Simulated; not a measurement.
# Band gap of WSeS (2H monolayer) from density functionals to GW

Wanted: a ladder of band gaps for WSeS (2H monolayer), from density functionals to G0W0.

Method: density functionals, hybrids and G0W0, plane waves, PAW.

**What was measured.**

- Gap 1.84 eV: optical gap, neutral exciton emission from PL; photoluminescence; 300 K; monolayer (non-encapsulated monolayer on SiO2/Si) (“The Defects Genome of 2D Janus Transition Metal Dichalcogenides”, 2024, arxiv:2403.06165).

## (1) The structure

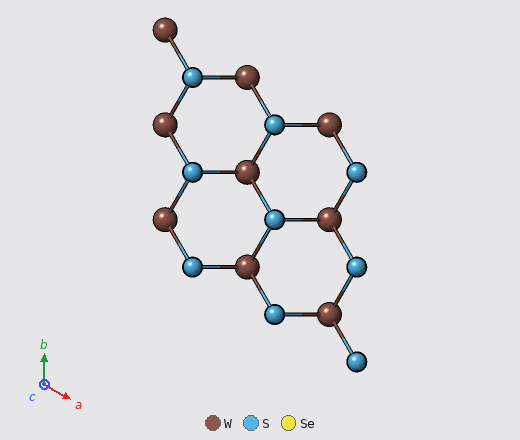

Start, viewed from above; tungsten brown, sulfur blue, selenium yellow. 3×3×1 cells are drawn.

The cell holds 3 atoms: 1 W, 1 S and 1 Se. Its edges and angles: a = 3.185 Å, b = 3.185 Å, c = 29.700 Å, α = 90.0°, β = 90.0°, γ = 120.0°. Vacuum lies along c.

The structure was relaxed with LDA. The runs that relaxed it are not among those shown. Spin-orbit coupling is left out unless a step names it. The Coulomb interaction is cut off across the vacuum.

The logs state that the PAW files were generated under PBE.

## (2) LDA on the 9×9×1 mesh

Levels along a band path and on the mesh show where this functional puts the band edges.

This step: DFT, LDA, plane waves, PAW; PAW set soft_1.

input.yaml

```yaml
crystal:
  lattice:
    - [3.1853897132, 0.0, 0.0]
    - [-1.5926948566, 2.7586284126, 0.0]
    - [0.0, 0.0, 29.7]
  atoms:
    - { symbol: W, position: [0.3333333333, 0.6666666667, 0.5028869864] }
    - { symbol: S, position: [0.6666666667, 0.3333333333, 0.5543018552] }
    - { symbol: Se, position: [0.6666666667, 0.3333333333, 0.4456981448] }
  periodic: [true, true, false]
kpoints:
  mp_grid: { grid: [9, 9, 1] }
  band_path:
    path:
      - [0, 0, 0]
      - [0.5, 0, 0]
      - [0.3333333333333, 0.3333333333333, 0]
      - [0, 0, 0]
    npoints: 10
hamiltonian:
  xc: lda
  pseudopotentials: { kind: paw, paw: { folder: soft_1 }, xc_functional: pbe }
scf:
  occupations: { method: fermi_dirac, width: 0.02 }
  n_extra_bands: 5
output:
  eigenvalues: true
  forces: true
  stress: true
  write_density: true
  write_potential: true
  elf: true
  volumetric_format: npy
```

Run with:

```sh
$ dft run input.yaml --threads 4 --pin off --max-ram 17510MiB --backend cpu --events-out ev --progress --plain --runs-dir out
```

Numbers of over 12 decimals in the logs are rounded to 6 here.

Log:

```text
scf.n_extra_bands = 5 over 18 filled bands (N_el = 36.0): the run solves 23 bands
Engine: dft, aarch64-unknown-linux-gnu
Pseudopotentials: kind: paw
Pseudopotential: W, paw, valence charge 14, recommended cutoff 420 eV (normal), soft_1/W.paw
Pseudopotential: S, paw, valence charge 6, recommended cutoff 420 eV (normal), soft_1/S.paw
Pseudopotential: Se, paw, valence charge 16, recommended cutoff 420 eV (normal), soft_1/Se.paw
Functional definition: SPW92
  exchange = slater_x
  correlation = pw_c
Crystal: 3 atoms, lattice volume = 260.983 Å³
Basis set: ecut = 420 eV, 5127 PW (Γ)
Bands: 23, of which v1, the nominal top of the filled ones, is band 18 counted from 1 (17 counted from 0)
Symmetry: 6 space group operations
Space group: P3m1 (ITA 156), of the structure as read, at distance tolerance 6.4e-5 Å
k-points: 12 of 81 (time reversal used)
Non-local potential: W, projectors of the file, l = 0: 3, l = 1: 2, l = 2: 2, l = 3: 1
Non-local potential: S, projectors of the file, l = 0: 2, l = 1: 2, l = 2: 1
Non-local potential: Se, projectors of the file, l = 0: 2, l = 1: 2, l = 2: 3, l = 3: 1
PAW form: soft (Blöchl's): semilocal exchange-correlation on the pseudo side does not see the compensation charge
PAW frozen core: W, regenerated for the run's functional, and the local potential with it (the file was generated under x = pbe(κ = 0.804, μ = 0.219515), c = pbe(β = 0.066725))
PAW frozen core: S, regenerated for the run's functional, and the local potential with it (the file was generated under x = pbe(κ = 0.804, μ = 0.219515), c = pbe(β = 0.066725))
PAW frozen core: Se, regenerated for the run's functional, and the local potential with it (the file was generated under x = pbe(κ = 0.804, μ = 0.219515), c = pbe(β = 0.066725))
PAW one-centre angular grid: W, 590 points (default); XC on 64 Gauss nodes
PAW one-centre angular grid: S, 110 points (default); XC on 64 Gauss nodes
PAW one-centre angular grid: Se, 590 points (default); XC on 64 Gauss nodes
Initial density: superposition of atomic densities (neutral atoms: chi_scale 0, normalization atom)
Initial wavefunctions: pseudopotential atomic-orbital guess
Functional: x = slater, c = lda
SCF iter   1: F=—  HF=-16386.099916 eV  |F-HF|=—  |Δ(HF+E_count)|=         —  Δρ=1.80e-2  dr2=1.57e0  ethr=3.10e-3  ⟨swp⟩=18.8  Hψ=2619  notcnv=0
preconditioner: auto → Resta (q_TF=auto, 1.961 Å⁻¹)  ε∞=2.1  [insulator: Δε(μ)=1.795 eV  Ē_g=9.514 eV  σ=0.020 eV  W_gap=1.00  n_scr=18 (ndim 8)  ℏωp=9.8 eV  f_vac=0.758  D(μ)=0.00/eV (n_scr^D=0)  ε∞_Penn≈2.1  vacuum switching on, ρ_ref=6.6e-3 e/Å³]
SCF iter   2: F=—  HF=-16385.785936 eV  |F-HF|=—  |Δ(HF+E_count)|=   3.14e-1  Δρ=1.01e-2  dr2=1.30e0  ethr=3.10e-3  ⟨swp⟩=4.2  Hψ=617  notcnv=0  defer=12
SCF iter   3: F=—  HF=-16385.772110 eV  |F-HF|=—  |Δ(HF+E_count)|=   1.38e-2  Δρ=7.42e-3  dr2=1.38e0  ethr=3.10e-3  ⟨swp⟩=4.5  Hψ=483  notcnv=0  defer=12
SCF iter   4: F=—  HF=-16385.639015 eV  |F-HF|=—  |Δ(HF+E_count)|=   1.33e-1  Δρ=2.43e-3  dr2=8.93e-3  ethr=3.10e-3  ⟨swp⟩=3.1  Hψ=449  notcnv=0  defer=12
SCF iter   5: F=—  HF=-16385.643359 eV  |F-HF|=—  |Δ(HF+E_count)|=   4.34e-3  Δρ=9.71e-4  dr2=6.74e-3  ethr=2.48e-5  ⟨swp⟩=4.1  Hψ=763  notcnv=0  defer=12
SCF iter   6: F=—  HF=-16385.641850 eV  |F-HF|=—  |Δ(HF+E_count)|=   1.51e-3  Δρ=2.70e-4  dr2=1.62e-4  ethr=1.87e-5  ⟨swp⟩=3.0  Hψ=513  notcnv=0  defer=12
SCF iter   7: F=—  HF=-16385.641897 eV  |F-HF|=—  |Δ(HF+E_count)|=   4.72e-5  Δρ=1.51e-4  dr2=1.32e-4  ethr=4.50e-7  ⟨swp⟩=3.6  Hψ=637  notcnv=0  defer=12
SCF iter   8: F=—  HF=-16385.641888 eV  |F-HF|=—  |Δ(HF+E_count)|=   9.24e-6  Δρ=8.43e-5  dr2=4.03e-5  ethr=3.68e-7  ⟨swp⟩=3.0  Hψ=449  notcnv=0  defer=12
SCF iter   9: F=—  HF=-16385.641772 eV  |F-HF|=—  |Δ(HF+E_count)|=   1.15e-4  Δρ=1.61e-5  dr2=1.82e-6  ethr=1.12e-7  ⟨swp⟩=3.7  Hψ=548  notcnv=0  defer=12
SCF iter  10: F=—  HF=-16385.641772 eV  |F-HF|=—  |Δ(HF+E_count)|=   1.84e-7  Δρ=5.26e-6  dr2=1.40e-7  ethr=5.07e-9  ⟨swp⟩=3.9  Hψ=612  notcnv=0  defer=12
SCF iter  11: F=-16385.641772 eV  HF=-16385.641772 eV  |F-HF|=1.16e-8  |Δ(HF+E_count)|=   4.71e-8  Δρ=1.63e-6  dr2=1.04e-8  ethr=2.78e-10  ⟨swp⟩=28.6  Hψ=2942  notcnv=0
SCF 1 converged in 11 iterations: F = -16385.641772 eV  dr2 = 1.04e-8
[...]
NSCF: frozen V_eff on 31 k-points
WARN: The output density's exchange-correlation potential varies sharply where the density is thin. Do not read a vacuum level from v_tot or v_xc, or from such a field of the output density. On a cell that repeats whose density bears no net charge and no dipole along the vacuum's axis use v_es (v_loc + v_h of the components); under efield.dipole_correction with no amplitude use v_es + v_field, which holds any externa [...]
SCF converged after 11 iterations
Free energy (F): -16385.641772 eV
Harris-Foulkes:  -16385.641772 eV  (|F-HF|=1.16e-8)
Internal energy: -16385.641772 eV  (E = F + TS)
E sigma→0 (E₀):  -16385.641772 eV
Fermi energy:    -4.739771 eV
--- Per-component energies (eV) ---
  E_band       = -1152.703499
  E_kinetic    = 643.190206
  E_local      = -82685.825857  (includes V_loc(G=0)·N_el)
  E_nonlocal   = -334.121502
  E_hartree    = 41001.381017
  E_xc         = -440.288488
  E_vxc        = -406.929422  (∫ρ·V_xc dr)
  E_paw        = -10947.183434  (= ΣΔE_a)
  E_vpaw       = -371.760922  (= ΣTr[D̂ρ^β])
  E_aug_tail   = -0.000210  (compensation charges beyond the density's cutoff)
  E_ewald      = 36374.552689
  E_core_change = 2.653807  (= ΣΔE_core)
  E_smearing   = -0.000000  (= −TS)
  E_closure    = -0.000000  (closes the sum)
  Σ components = -16385.641772   (vs F -16385.641772, Δ=0.00e0)
--- Forces (eV/Å), atoms counted from 1 ---
  atom   1  W      0.00000000    -0.00000000    -0.00264240
  atom   2  S      0.00000000     0.00000000     0.00055751
  atom   3  Se     0.00000000     0.00000000     0.00213313
  max |Σ_I F_I| component: 4.82e-5 eV/Å
--- 2D stress c σ (N/m, compression-positive) ---
        0.009559       0.000000       0.000000
        0.000000       0.009559       0.000000
        0.000000       0.000000       0.000000
  P = ½ c Tr σ = 0.0096 N/m
--- Band table (eV; the first three rows and the last of 12) ---
  k-point 0: bands = [... 14 lower, -7.9937, -6.8862, -6.8862, -5.8352, -2.5571, -2.5571, -2.2761, -2.2761, ... 1 higher]
  k-point 1: bands = [... 14 lower, -8.2196, -7.1516, -6.9212, -5.8988, -3.0047, -2.7568, -2.5479, -2.1647, ... 1 higher]
  k-point 2: bands = [... 14 lower, -8.1695, -7.3097, -7.2573, -6.3595, -3.5880, -2.9328, -2.5960, -1.5258, ... 1 higher]
  k-point 11: bands = [... 14 lower, -9.4508, -8.9899, -8.0071, -5.6727, -3.7898, -2.5733, -1.6809, -0.0881, ... 1 higher]
```

Run time: 4.4 s. Hardware: 4 threads of Arm Neoverse V2, shared host; peak memory 0.52 GiB; 16 s of CPU time.

This step gave:

* filled bands: 18
* gap: 1.830 eV
* valence top at: K
* conduction bottom at: k = (0.167, 0.167, 0.000)
* least direct gap: 1.883 eV
* cell height: 29.7 Å
* thickness between outer atoms: 3.226 Å
* ionisation potential (top face): 6.026 eV
* electron affinity (top face): 4.196 eV

Over mesh and path the gap is 1.830 eV, from k = (0.333, 0.333, 0.000) to k = (0.167, 0.167, 0.000). The least direct gap found is 1.883 eV, at k = (0.333, 0.333, 0.000). On the 9×9×1 mesh alone the same run gives 1.883 eV, so that mesh misses an edge of LDA: 1.883 − 1.830 = +0.053 eV. The program's warnings for this run: xc potential rough in thin density.

## (3) LDA+SOC on the 9×9×1 mesh

This run has two-component orbitals with spin-orbit coupling.

This step: DFT, LDA with spin-orbit coupling, plane waves, PAW; PAW set soft_1.

input.yaml, the sections that differ from step 2:

```yaml
kpoints:
  mp_grid: { grid: [9, 9, 1] }
  band_path:
    path:
      - [0.0, 0.0, 0.0]
      - [0.5, 0.0, 0.0]
      - [0.3333333333, 0.3333333333, 0.0]
      - [0.1666666667, 0.1666666667, 0.0]
    npoints: 1
hamiltonian:
  xc: lda
  pseudopotentials: { kind: paw_fr, paw: { folder: soft_1 }, xc_functional: pbe }
scf:
  occupations: { method: fixed }
  n_extra_bands: 10
magnetization:
  noncollinear: true
  spin_orbit: true
# crystal, output: as in step 2
```

Log:

```text
[...]
non-collinear run that drives no moment, with spin-orbit: no starting moment large enough to seed its density (crystal.atoms[].spin), no starting occupations that ask for one, no magnetisation constraint and no magnetic field, so the semilocal B_xc is pinned to zero
Crystal: 3 atoms, lattice volume = 260.983 Å³
Basis set: ecut = 420 eV, 5127 PW (Γ)
Bands: 46, of which v1, the nominal top of the filled ones, is band 36 counted from 1 (35 counted from 0)
Symmetry: 6 space group operations + 6 with time reversal
[...]
k-points: 12 of 81 (time reversal used)
Projection manifold: j_resolved (fully-relativistic pseudo-atomic orbitals)
[...]
--- Forces (eV/Å), atoms counted from 1 ---
  atom   1  W     -0.00000000    -0.00000000     0.00511010
  atom   2  S     -0.00000000     0.00000000     0.00234969
  atom   3  Se     0.00000000     0.00000000    -0.00744791
  max |Σ_I F_I| component: 1.19e-5 eV/Å
--- 2D stress c σ (N/m, compression-positive) ---
       -0.010042       0.000000       0.000000
        0.000000      -0.010042       0.000000
        0.000000       0.000000       0.000000
  P = ½ c Tr σ = -0.0100 N/m
--- Band table (eV; the first three rows and the last of 12) ---
  k-point 0: bands = [... 32 lower, -6.7480, -6.7480, -5.7823, -5.7823, -2.6501, -2.6501, -2.5287, -2.5287, ... 6 higher]
  k-point 1: bands = [... 32 lower, -6.9051, -6.8158, -5.8904, -5.8339, -3.0527, -3.0111, -2.7972, -2.6930, ... 6 higher]
  k-point 2: bands = [... 32 lower, -7.1492, -7.1341, -6.3467, -6.3125, -3.6714, -3.5147, -2.9575, -2.9149, ... 6 higher]
  k-point 11: bands = [... 32 lower, -8.0485, -7.9781, -5.8749, -5.4439, -3.8296, -3.7908, -2.5672, -2.5376, ... 6 higher]
  ° read free of the cell's end (the report's vacuum.weakly_bound_levels)
[key lines of the parts left out:]
SCF converged after 10 iterations
Magnetization: |M| = 0.0000 μB,  M = (+0.0000, +0.0000, +0.0000) μB
Free energy (F): -16409.439773 eV
Fermi energy:    -5.443867 eV
```

Run time: 17 s. Hardware: 4 threads; peak memory 1.3 GiB.

Numbers from this step:

```yaml
gap: 1.507 eV
valence_top_at: K
conduction_bottom_at: k = (0.167, 0.167, 0.000)
least_direct_gap: 1.614 eV
cell_height: 29.7 Å
thickness_between_outer_atoms: 3.226 Å
ionisation_potential_top_face: 5.799 eV
electron_affinity_top_face: 4.292 eV
```

Over mesh and listed points the gap is 1.507 eV, from k = (0.333, 0.333, 0.000) to k = (0.167, 0.167, 0.000). The least direct gap found is 1.614 eV, at k = (0.333, 0.333, 0.000). On the 9×9×1 mesh alone the same run gives 1.583 eV, so that mesh misses an edge of LDA+SOC: 1.583 − 1.507 = +0.076 eV. LDA+SOC against LDA: 1.507 − 1.830 = −0.323 eV, with the same mesh, set of files (read in its fully relativistic form for the spin-orbit run) and cutoff, and both edges at the same k points. The spin-orbit run sees mesh and listed points alone, so its gap is an upper bound: the coupling can move an edge off these points, the more so as this crystal has no centre of inversion, and the change over the zone, its sign included where it is small, is not known. The program's warnings for this run: xc potential rough in thin density.

## (4) HSE06 on the 6×6×1 mesh

HSE06 mixes in a quarter of exact exchange at short range.

This step: DFT, HSE06, plane waves, PAW; PAW set soft_1.

Changes to input.yaml since step 3:

```diff
@@ -11,3 +11,3 @@
 kpoints:
-  mp_grid: { grid: [9, 9, 1] }
+  mp_grid: { grid: [6, 6, 1] }
   band_path:
@@ -20,14 +20,9 @@
 hamiltonian:
-  xc: lda
-  pseudopotentials: { kind: paw_fr, paw: { folder: soft_1 }, xc_functional: pbe }
+  xc: hse06
+  pseudopotentials: { kind: paw, paw: { folder: soft_1 } }
 scf:
   occupations: { method: fixed }
-  n_extra_bands: 10
-magnetization:
-  noncollinear: true
-  spin_orbit: true
+  n_extra_bands: 5
 output:
   eigenvalues: true
-  forces: true
-  stress: true
   write_density: true
```

Log:

```text
[...]
davidson cushion auto → on  (no smearing: the cushion is to keep the highest requested band from converging to the state above it; pin scf.eigensolver.cushion to override)
Crystal: 3 atoms, lattice volume = 260.983 Å³
Basis set: ecut = 420 eV, 5127 PW (Γ)
Bands: 23, of which v1, the nominal top of the filled ones, is band 18 counted from 1 (17 counted from 0)
Symmetry: 6 space group operations
[...]
k-points: 7 of 36 (time reversal used)
[...]
k-point 0: bands = [... 14 lower, -8.5109, -7.1959, -7.1959, -6.0016, -1.9774, -1.9774, -1.7059, -1.7059, ... 1 higher]
  k-point 1: bands = [... 14 lower, -8.6511, -7.7037, -7.4768, -6.3006, -2.8911, -2.2286, -2.1478, -1.1781, ... 1 higher]
  k-point 2: bands = [... 14 lower, -9.1581, -8.1683, -7.2759, -7.2020, -2.8005, -2.5295, -1.3240, -0.2959, ... 1 higher]
  k-point 6: bands = [... 14 lower, -10.2010, -9.6398, -8.5971, -5.7955, -3.3877, -1.9269, -0.9987, 0.8356, ... 1 higher]
  the weakly bound empty levels are not read free of the cell's end (exact_exchange)
[key lines of the parts left out:]
Free energy (F): -16762.041285 eV
Fermi energy:    -5.795467 eV
```

It took 45 s on 4 threads; peak memory 3.3 GiB; 2.7 min of CPU time.

This step gave:

```yaml
gap: 2.408 eV
valence_top_at: K
conduction_bottom_at: K
least_direct_gap: 2.408 eV
ionisation_potential_top_face: 6.171 eV
electron_affinity_top_face: 3.763 eV
exact_exchange_fraction: 0.25
```

Over mesh and listed points the gap is 2.408 eV, direct, at k = (0.333, 0.333, 0.000). HSE06 against LDA: 2.408 − 1.830 = +0.578 eV. The runs also differ in mesh (9×9×1 and 6×6×1), and the conduction bottom lies at another k point, so how much of this comes from the functional alone is not known. The program's warnings for this run: xc potential rough in thin density.

(Part 1 of 2 ends here.)

[Paths, hosts, dates, memory and timing lines, banners, echoed tables and standing remarks are left out of the program output.]

[Logs are printed without paths, hosts, clocks, repeated set-up lines and the standing remarks that a program may print on its own settings, such as how far it seeks lower states.]

[Runs of the session that timed out or met a known fault of the program may be left out.]

[Cells called generated may have been cut or substituted from an entry of the Crystallography Open Database or the Materials Project.]

[Hosts, paths, dates, database ids (printed as entryN), source tags and the programs' standing remarks are cut or masked in the printed files.]
